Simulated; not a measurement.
# Where Te_F puts its levels in the gap of BaLiF3 (Pm-3m)

Aim: at which Fermi levels does Te_F in BaLiF3 (Pm-3m) change its charge? The model is a cell of 80 host atoms with 1 F taken out and 1 Te put in.

Program: an electronic-structure code. Level of theory: place-levels on PBEsol runs: charge-transition levels and formation energies with image-charge correction and potential alignment at the atomic sites. Results are calculated unless marked as measured.

## (1) The starting structure

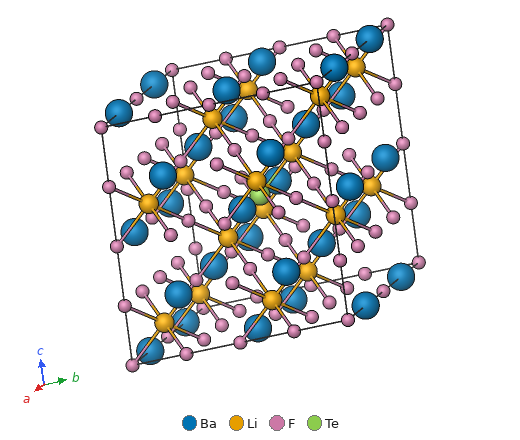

The starting structure, seen slightly off an axis (barium blue, lithium orange, fluorine pink, tellurium green). Some periodic images of atoms are drawn too.

The cell holds 80 atoms: 16 Ba, 16 Li, 47 F and 1 Te. Cell: a = 11.197 Å, b = 11.197 Å, c = 11.197 Å, α = 60.0°, β = 60.0°, γ = 60.0°. It derives from BaLiF3 (space group Pm-3m). Nearest the centre at fractional (0.500, 0.250, 0.750): Te55 at 0.00 Å, Li14 at 1.98 Å, Li53 at 1.98 Å, F49 at 2.80 Å, F40 at 2.80 Å, Ba41 at 2.80 Å, F58 at 2.80 Å, Ba71 at 2.80 Å.

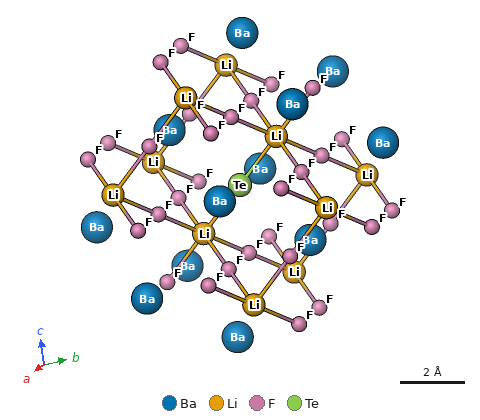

The atoms within 5 Å of the centre.

The host's dielectric constants go in as inputs: 2.69 for the electrons alone, 15.66 with the ions, computed on the host (DFPT, PBEsol).

The cell's shortest repeat is 11.2 Å.

## (2) The runs of each charge state

Levels follow from differences of total energies between charge states, each relaxed by itself.

Each atom starts 0.05 Å or so off its site in a random direction: a symmetric start keeps its symmetry, and would miss off-centre moves and Jahn–Teller distortions. Forces are taken at one point at (¼, ¼, ¼). The cell holds 1 electron more than the neutral one, with a uniform background that keeps it neutral on the whole.

One of the inputs; charge, spin and start change from state to state.

qm1.relax/input.yaml

```yaml
crystal:
  lattice:
    - [0.0, 7.91722089, 7.91722089]
    - [7.91722089, 0.0, 7.91722089]
    - [7.91722089, 7.91722089, 0.0]
  atoms:
    - { symbol: Ba, position: [0.0, 0.0, 0.0] }
    - { symbol: Ba, position: [0.25, 0.25, 0.25] }
[... 5 atom lines left out ...]
    - { symbol: F, position: [0.25, 0.25, 0.0] }
[... 3 atom lines left out ...]
    - { symbol: Ba, position: [0.25, 0.25, 0.75] }
[... 1 atom line left out ...]
    - { symbol: Li, position: [0.375, 0.375, 0.875] }
[... 11 atom lines left out ...]
    - { symbol: F, position: [0.25, 0.5, 0.0] }
[... 9 atom lines left out ...]
    - { symbol: F, position: [0.25, 0.5, 0.5] }
[... 3 atom lines left out ...]
    - { symbol: F, position: [0.25, 0.5, 0.75] }
    - { symbol: Ba, position: [0.5, 0.0, 0.0] }
[... 4 atom lines left out ...]
    - { symbol: F, position: [0.75, 0.0, 0.0] }
[... 2 atom lines left out ...]
    - { symbol: F, position: [0.5, 0.25, 0.0] }
[... 2 atom lines left out ...]
    - { symbol: Ba, position: [0.75, 0.25, 0.75] }
    - { symbol: Li, position: [0.625, 0.125, 0.625] }
[... 1 atom line left out ...]
    - { symbol: Te, position: [0.5, 0.25, 0.75] }
    - { symbol: F, position: [0.75, 0.0, 0.5] }
    - { symbol: F, position: [0.5, 0.0, 0.75] }
    - { symbol: F, position: [0.75, 0.25, 0.5] }
    - { symbol: F, position: [0.5, 0.25, 0.5] }
    - { symbol: F, position: [0.75, 0.0, 0.75] }
[... 10 atom lines left out ...]
    - { symbol: Ba, position: [0.5, 0.5, 0.5] }
[... 4 atom lines left out ...]
    - { symbol: F, position: [0.75, 0.5, 0.5] }
    - { symbol: F, position: [0.5, 0.5, 0.75] }
[... 2 atom lines left out ...]
    - { symbol: F, position: [0.75, 0.5, 0.75] }
  host:
    repeats: [2, 2, 2]
    atoms:
      - { symbol: Ba, position: [0.0, 0.0, 0.0] }
      - { symbol: Ba, position: [0.5, 0.5, 0.5] }
      # ... 8 more atoms of the perfect host
total_charge: -1
basis:
  ecutwfc: 420
  xc_grid: 2
hamiltonian:
  xc: pbesol
kpoints:
  mp_grid: { grid: [1, 1, 1], shift: [0.25, 0.25, 0.25] }
scf:
  occupations: { method: fixed }
  max_iter: 60
output:
  forces: true
  charged_corrections:
    epsilon: 2.69
    static_epsilon: 15.66
    defect_position: [0.5, 0.25, 0.75]
relax:
  f_tol: 0.02
  max_steps: 80
  random_displacement: { amplitude: 0.05, seed: 5696 }
checkpoint:
  write: "../qm1.relax.run"
  compress: false
  write_wavefunctions: true
  write_every: 100000
```

The run is started by

```bash
dft run input.yaml --threads 4 --pin off --max-ram 6594MiB --backend cpu --events-out ev --progress --plain --runs-dir out
```

The run of this state that the levels use, under PBEsol:

qm1.point/input.yaml

```yaml
crystal:
  checkpoint: "../qm1.relax.run"
  host: checkpoint
total_charge: -1
basis:
  ecutwfc: 420
  xc_grid: 2
hamiltonian:
  xc: pbesol
kpoints:
  mp_grid: { grid: [1, 1, 1], shift: [0.25, 0.25, 0.25] }
scf:
  occupations: { method: fixed }
  max_iter: 60
output:
  forces: true
  eigenvalues: true
  charged_corrections:
    epsilon: 2.69
    static_epsilon: 15.66
    defect_position: [0.5, 0.25, 0.75]
  eigenstates: { localisation: true }
  populations: true
  band_densities: [{ bands: [v1, v1] }, { bands: [c1, c1] }]
  write_density: true
  write_potential: true
  volumetric_format: npy
  elf: true
checkpoint:
  read: "../qm1.relax.run"
  write: "../qm1.point.run"
  compress: false
  write_wavefunctions: false
  write_every: 100000
```

Relaxations under PBEsol at one point at (¼, ¼, ¼); times on 4 threads of Arm Neoverse V2, shared host:

| charge | moment (μB) | occupations | outcome | steps | largest displacement against the far atoms (Å) | time |
| --- | --- | --- | --- | --- | --- | --- |
| −1 | 0 | fixed | converged | 6 | 0.42 | 95 s |
| 0 | 1 | fixed | converged | 7 | 0.48 | 4.1 min |

Single points under PBEsol at one point at (¼, ¼, ¼); times on 4 threads of Arm Neoverse V2, shared host:

| charge | moment (μB) | occupations | outcome | time |
| --- | --- | --- | --- | --- |
| −1 | 0 | fixed | converged | 20 s |
| 0 | 1 | fixed | converged | 49 s |

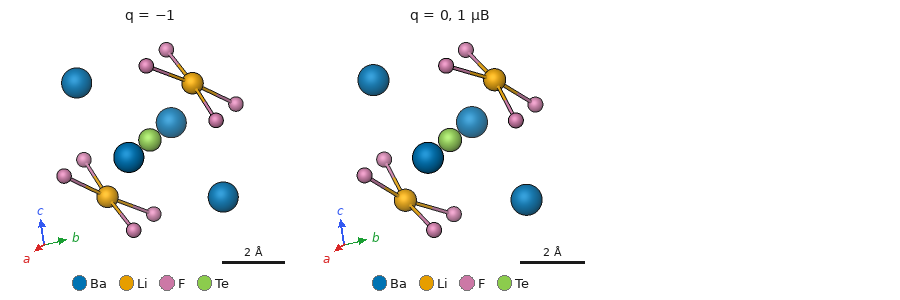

The structures near the centre after relaxation with PBEsol, by charge.

Distances (Å) from Te55 to the nearest atoms after relaxation with PBEsol:

| charge | moment (μB) | 1. | 2. | 3. | 4. | 5. | 6. |
| --- | --- | --- | --- | --- | --- | --- | --- |
| −1 | 0 | Li 2.40 | Li 2.40 | Ba 3.02 | Ba 3.02 | Ba 3.02 | Ba 3.02 |
| 0 | 1 | Li 2.46 | Li 2.46 | F 2.97 | F 2.97 | F 2.98 | F 2.98 |

## (3) Levels against the band edges, PBEsol

A charged cell interacts with its images and the background, and its potential has another zero than the host's. place-levels removes the first by a point-charge model, screened by the static dielectric constant since the ions have relaxed around the charge, and the second by comparing potentials at atoms far from the defect.

The host is a run of the defect-free crystal in the same cutoffs, grids and k-points, so that basis and sampling errors cancel in part in the differences. Chemical potentials are energies per atom of F (F2 molecule) and Te (trigonal tellurium), run with the same functional and cutoff.

levels.point.yaml

```yaml
host:
  run: host.point.run
states: [qm1.point.run, q0_M1.point.run]
geometry_from:
  qm1.point.run: qm1.relax.run
  q0_M1.point.run: q0_M1.relax.run
chemical_potentials:
  F:
    energy: -797.642924
    dataset: <sha256 of the dataset>
  Te:
    energy: -6901.512744
    dataset: <sha256 of the dataset>
```

The run is started by

```bash
dft place-levels levels.point.yaml -- --threads 4 --pin off --max-ram 6594MiB
```

Numbers of over 12 decimals in the logs are rounded to 6 here.

The log of the run:

```text
[... repeated set-up lines and file paths are left out, and long positions are rounded to six places ...]
(0/-1) 4.049 eV above the valence edge, 2.556 eV under the conduction edge
formation energy of charge 0: +9.754 eV with the Fermi level at the valence edge
formation energy of charge -1: +13.803 eV with the Fermi level at the valence edge
  edges by pbesol of host.levels_from (<dir>), its mesh sampled to repeats of 11.20 Å (the valence edge +0.014 eV and the conduction edge -0.190 eV from those of the host's own run), gap 6.605 eV; the host is sampled to repeats of 11.20 Å
  the defect's cells are sampled to repeats of 11.20 Å, like sampling
  charge 0: +0.000 eV for its dipole among its images, +0.000 omitted
  charge -1: -141703.2936 eV with its correction of -0.056 eV, at epsilon 15.66, aligned at sites: +0.1886 eV, mean over 27 atomic sites at or beyond 5.60 Å from the defect at [0.5000, 0.2500, 0.7500], with +0.008873 for the charge's moments and without [...]
  of states[1] (q0_M1.point.run): its alignment with the host at atomic sites is doubtful: the mean over the far sites moves by +0.0670 eV from their farther parts to their nearer, more than 0.05 eV. [...]
  of states[0] (qm1.point.run): how wide its charge is, is not read beside other atoms or cores, and a band state would take no correction. [...]
Finding the band edges on the unit cell
Warning: crystal.symmetry: narrowed to the stabiliser of the k-point mesh — unitary ops 96 → 24; [...]
scf.lower_state_search is light: the run mostly follows only what its SCF or, in some runs, a test of equal spin channels shows. [...]
Engine: dft, aarch64-unknown-linux-gnu
Pseudopotentials: kind: paw
Pseudopotential: Ba, paw, valence charge 10, recommended cutoff 420 eV (normal), Ba.paw, content sha256 <sha256 of the dataset>
Pseudopotential: Li, paw, valence charge 3, recommended cutoff 420 eV (normal), Li.paw, content sha256 <sha256 of the dataset>
Pseudopotential: F, paw, valence charge 7, recommended cutoff 420 eV (normal), F.paw, content sha256 <sha256 of the dataset>
Functional definition: PBEsol
  name "PBEsol"
  cite "Perdew et al., Phys. Rev. Lett. 100, 136406 (2008) doi:10.1103/PhysRevLett.100.136406"
  cite "Perdew, Burke & Ernzerhof, Phys. Rev. Lett. 77, 3865 (1996) doi:10.1103/PhysRevLett.77.3865"
  parent pbesol
  exchange = pbesol_x
  correlation = pbesol_c
Crystal: 10 atoms, lattice volume = 124.068 Å³
Basis set: ecut = 420 eV, 2421 PW (Γ), exchange–correlation on 80×80×80 points (8 copies of the dense FFT grid, shifted against one another)
Bands: 44, of which v1, the nominal top of the filled ones, is band 34 counted from 1 (33 counted from 0)
Symmetry: 24 space group operations
k-points: 4 of 8
Non-local potential: Ba, projectors of the file, l = 0: 3, l = 1: 2, l = 2: 2, l = 3: 2
Non-local potential: Li, projectors of the file, l = 0: 3, l = 1: 2, l = 2: 1
Non-local potential: F, projectors of the file, l = 0: 2, l = 1: 2, l = 2: 1
PAW form: soft (Blöchl's): semilocal exchange-correlation on the pseudo side does not see the compensation charge
PAW frozen core: Ba, regenerated for the run's functional, and the local potential with it (the file was generated under x = pbe(κ = 0.804, μ = 0.219515), c = pbe(β = 0.066725))
PAW frozen core: F, regenerated for the run's functional, and the local potential with it (the file was generated under x = pbe(κ = 0.804, μ = 0.219515), c = pbe(β = 0.066725))
PAW one-centre angular grid: Ba, 194 points (default); XC on 64 Gauss nodes
PAW one-centre angular grid: Li, 110 points (default); XC on 64 Gauss nodes
PAW one-centre angular grid: F, 110 points (default); XC on 64 Gauss nodes
Initial density: superposition of atomic densities (neutral atoms: chi_scale 0, normalization atom), corrected by the library's trained network
Initial wavefunctions: pseudopotential atomic-orbital guess
Functional: x = pbesol(κ = 0.804, μ = 0.123457), c = pbesol(β = 0.046)
SCF iter   1: F=—  HF=-16952.335586 eV  |F-HF|=—  |Δ(HF+E_count)|=         —  Δρ=1.46e-2  dr2=1.67e-1  ethr=1.77e-3  ⟨swp⟩=5.2  Hψ=680  notcnv=0  defer=32
all-band conjugate gradients solve this SCF's bands
preconditioner: auto → Resta (q_TF=auto, 2.468 Å⁻¹)  ε∞=3.5  [insulator: Δε(μ)=6.596 eV  Ē_g=16.820 eV  n_scr=26 (ndim 8)  ℏωp=26.7 eV  f_vac=0.000  ε∞_Penn≈3.5]
SCF iter   2: F=—  HF=-16952.286000 eV  |F-HF|=—  |Δ(HF+E_count)|=   4.96e-2  Δρ=2.66e-3  dr2=3.06e-3  ethr=2.45e-4  ⟨swp⟩=2.2  Hψ=331  notcnv=0  defer=31
SCF iter   3: F=—  HF=-16952.285492 eV  |F-HF|=—  |Δ(HF+E_count)|=   5.08e-4  Δρ=9.78e-4  dr2=7.44e-4  ethr=4.51e-6  ⟨swp⟩=2.2  Hψ=303  notcnv=0  defer=32
SCF iter   4: F=—  HF=-16952.285618 eV  |F-HF|=—  |Δ(HF+E_count)|=   1.26e-4  Δρ=1.88e-4  dr2=2.89e-5  ethr=1.09e-6  ⟨swp⟩=2.0  Hψ=302  notcnv=0  defer=32
SCF iter   5: F=—  HF=-16952.285680 eV  |F-HF|=—  |Δ(HF+E_count)|=   6.20e-5  Δρ=2.13e-5  dr2=4.48e-7  ethr=4.25e-8  ⟨swp⟩=2.2  Hψ=268  notcnv=0  defer=23
SCF iter   6: F=-16952.285681 eV  HF=-16952.285681 eV  |F-HF|=1.17e-8  |Δ(HF+E_count)|=   7.72e-7  Δρ=2.77e-6  dr2=8.86e-9  ethr=1.47e-10  ⟨swp⟩=12.8  Hψ=966  notcnv=0
SCF 1 converged in 6 iterations: F = -16952.285681 eV  dr2 = 8.86e-9
  greatest PAW one-centre occupation: 1.000 electrons in one spin orbital (limit 2), on the Li atom at site 3 (counted from 0), in its partial waves of l = 0
NSCF: frozen V_eff on 32 k-points
NSCF: frozen V_eff on 32 k-points
[...]
SCF converged after 6 iterations
Free energy (F): -16952.285681 eV
Harris-Foulkes:  -16952.285681 eV  (|F-HF|=1.17e-8)
Internal energy: -16952.285681 eV  (E = F + TS)
E sigma→0 (E₀):  -16952.285681 eV
Fermi energy:    5.045089 eV
--- Per-component energies (eV) ---
  E_band       = -283.002185
  E_kinetic    = 1626.888685
  E_local      = -3771.674302  (includes V_loc(G=0)·N_el)
  E_nonlocal   = 493.028220
  E_hartree    = 1388.723145
  E_xc         = -833.771735
  E_vxc        = -916.510333  (∫ρ·V_xc dr)
  E_paw        = -11481.996333  (= ΣΔE_a)
  E_vpaw       = -492.192065  (= ΣTr[D̂ρ^β])
  E_aug_tail   = 0.012336  (compensation charges beyond the density's cutoff)
  E_ewald      = -4374.053218
  E_core_change = 0.557522  (= ΣΔE_core)
  E_smearing   = -0.000000  (= −TS)
  E_closure    = 0.000000  (closes the sum)
  Σ components = -16952.285681   (vs F -16952.285681, Δ=0.00e0)
  [band-id]    e_kinetic+e_local+e_nonlocal+2·e_hartree+e_vxc+e_vpaw+e_augmentation_tail = -283.001169   (vs E_band -283.002185, Δ=1.02e-3)
--- Band table (eV) ---
  k-point 0: bands = ["-34.9769", "-34.9722", "-18.3429", "-17.9890", [... 36 left out ...] "15.0882", "15.0882", "15.1313", "16.5856"]
  k-point 1: bands = ["-34.9748", "-34.9742", "-18.1557", "-18.1058", [... 36 left out ...] "15.1297", "15.2716", "15.4259", "15.4464"]
  [... further k-points left out ...]
  band table: 44 of 44 bands, residual norms ≤ 1.0e-3 eV; checked for missing levels (by up to 5 random probe vectors, on a GPU possibly others besides, in at most 1 round, or by a solve in the whole basis): settled at every k-point
Analysis tables were printed to stdout; those that stand in <dir> are files there too
```

Wall time 8.5 s (4 threads of Arm Neoverse V2, shared host).

Levels between the charges placed, in eV above the valence top:

|  | gap (eV) | (0/−1) |
| --- | --- | --- |
| PBEsol | 6.60 | 4.05 |

Corrections by state:

| charge | moment (μB) | image terms and alignment (eV) | band filling (eV) | ε used | over the lowest of its charge, as the program ranks them, band filling apart (eV) |
| --- | --- | --- | --- | --- | --- |
| 0 | 1.0 | 0.000 | - | - | 0.000 |
| −1 | 0.0 | -0.056 | - | 15.66 | 0.000 |

From the program's caveats on the states, each cut to its opening words:

- charge 0 (1 μB): its alignment with the host at atomic sites is doubtful: the mean over the far sites moves by +0.0670 eV from their farther parts to their nearer, more than [...]
- charge 0 (1 μB), −1: its displacements don't fall off away from the defect: farther atoms stand 0.063 Å off the host's places
- charge 0 (1 μB): flagged: stability check not made
- charge −1: how wide its charge is, is not read beside other atoms or cores, and a band state would take no correction
- charge −1: its alignment with the host at atomic sites is doubtful: the mean over the far sites moves by +0.1690 eV from their farther parts to their nearer, more than [...]

Chemical potentials of the elements' reference phases, run alike. Formation energy by charge state (elemental references; gap 6.60 eV):

| charge | at valence top (eV) | at conduction bottom (eV) | correction included (eV) |
| --- | --- | --- | --- |
| 0 | 9.75 | 9.75 | 0.00 |
| −1 | 13.80 | 7.20 | -0.06 |

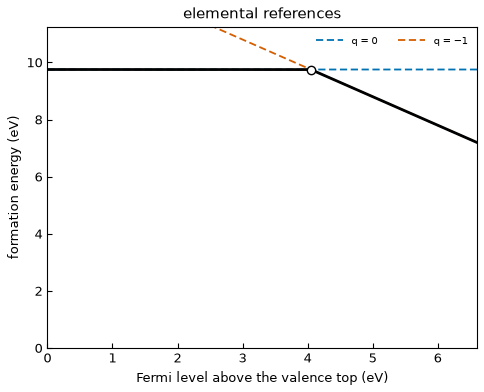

Formation energy against Fermi level; the thick line follows the lowest charge state and circles mark the transition levels.

Transition levels lie at 4.05 eV (0/−1) above the valence top.

## (4) Summary of results

| Quantity | Value |
| --- | --- |
| gap of the host | 6.60 eV (PBEsol) |
| level (0/minus 1) | 4.05 eV above the valence top |
| lowest of the charges placed, just above the valence top (0.02 eV) | 0 |
| lowest of the charges placed, just below the conduction bottom (0.02 eV) | −1 |
| lowest formation energy at mid-gap of the charges run, elemental references | 9.75 eV |

Of the charges placed (−1 and 0), the lowest changes at 4.05 eV (0/−1) above the valence top, in a gap of 6.60 eV. Charges above 0 and below −1 were not placed, so these runs say nothing of levels that involve them. States placed: 0 at 1 μB; −1 at 0 μB. Other spin states or structures, where not listed, weren't placed. Te is taken at its element; compounds, which aren't counted here, bound the chemical potentials and would shift these formation energies. The program doubts the alignment of potentials for at least one state, a sign that the cell is small. What this leaves open: one k-point off the zone centre stands for the whole zone; PBEsol makes the gap too small and tends to spread out bound carriers; where a gas molecule sets a chemical potential or the host's formation energy, its binding is uncorrected; spin–orbit coupling, which can matter with heavy atoms, is left out.

[Logs are printed without paths, hosts, clocks, repeated set-up lines and the standing remarks that a program may print on its own settings, such as how far it seeks lower states.]

[Hosts, paths, dates, database ids (printed as entryN), source tags and the programs' standing remarks are cut or masked in the printed files.]

[Where a table of states has a column of steps, it counts the stored structures, which are thinned; the runs took as many ionic steps or more.]

[A defect's name tells the site on which it was built; relaxed atoms can leave that site.]

[For some hosts the program warned that the k-mesh of the response run may be too coarse for force constants and the static dielectric constant; such warnings are not shown here.]
